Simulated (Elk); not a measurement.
# AgI: the dielectric function

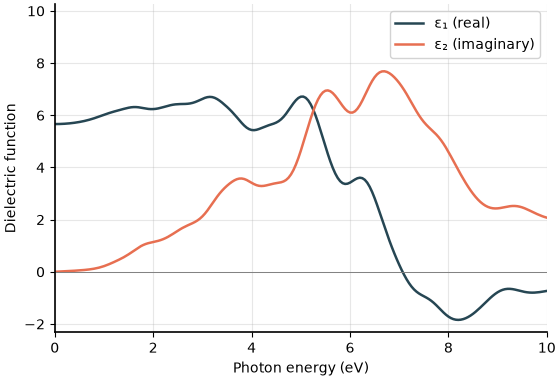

AgI in the cubic space group F4̄3m; a = 6.473 Å. The run used PBE in Elk, for independent particles, on a mesh of 11 × 11 × 11 k-points, with Lorentzian lines of 0.30 eV full width, widened afterwards by a Gaussian of 0.46 eV to dampen the ripples of the k-mesh.

With the ions held still, the dielectric constant at zero frequency is 5.65; its root, 2.38, is the refractive index between the lattice vibrations and the gap. ε₂ is largest at 6.7 eV, where it reaches 7.69, with a further clear peak at 5.5 eV. ε₁ turns negative at 7.1 eV. The smallest vertical gap on the mesh is 1.31 eV.

Weak waves in the curves can still stem from the k-mesh. The attraction between electron and hole is left out; it would move strength to lower energies. Local fields are left out too. PBE as a rule gives too small a gap, while the missing spin–orbit coupling, sizeable for I, as a rule widens it.

Values given without a source come from calculations.

Measured cost of this study's runs, whether or not they are used above (Elk, PBE, LAPW, AgI, 2 atoms, k-mesh 11×11×11), all on 4 threads of Arm Neoverse N1, shared host:

| run | wall time |
| --- | --- |
| SCF | 34 s |
| independent-particle spectrum | 3.8 s |

Each time is that of one step. Some steps read the files of earlier runs, which need not all be listed here.
